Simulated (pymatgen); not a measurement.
# BaAs₃: X-ray and neutron lines compared

BaAs₃ in the monoclinic space group C2/m; a = 10.246 Å, b = 7.850 Å, c = 6.123 Å and β = 113.3° (computed by DFT). The two patterns below are simulations from the same structure, for Cu Kα radiation (1.5418 Å) and neutrons of 2.41 Å (without magnetic scattering). The axis Q = 4π sin θ/λ doesn’t depend on the wavelength, so lines of the same planes stand at the same place.

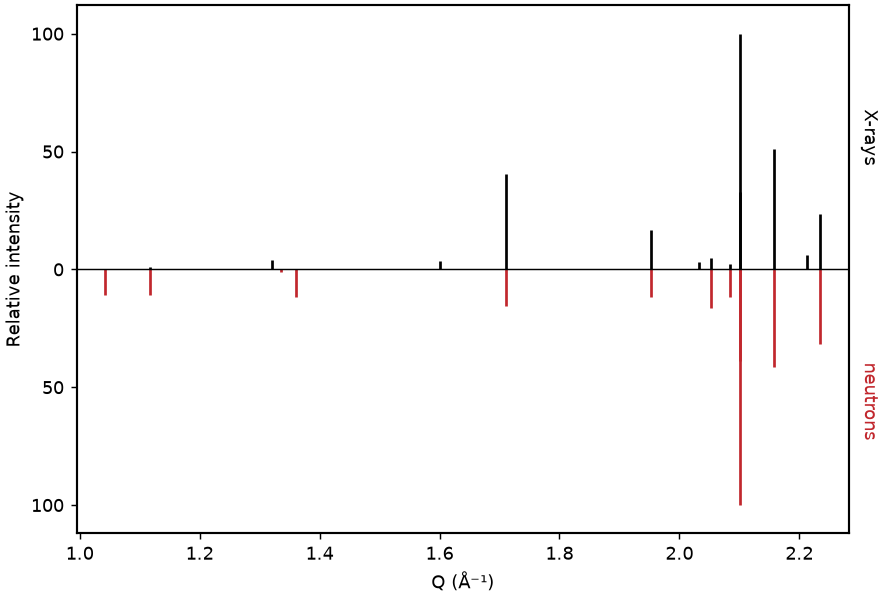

(221̄), at d = 2.991 Å, is the strongest line with both in the range shown. (111) goes from 40 % with X-rays to 15 % with neutrons. X-rays scatter from electrons, so Ba with 56 of them outweighs As with 33, and the atoms' scattering falls off towards high Q. Neutrons scatter from nuclei, without such a fall-off, and with scattering lengths that have nothing to do with the number of electrons: 5.1 fm for Ba and 6.6 fm for As. Both patterns are scaled to their strongest line in the range shown; lines under about 1 % are missing. The run says nothing on whether this crystal structure is the stable one.

What the underlying runs cost (pymatgen, BaAs3), all on 1 thread of Arm Neoverse N1, shared host:

| run | wall time |
| --- | --- |
| X-ray powder pattern | 2 s |
| neutron powder pattern | 1.9 s |
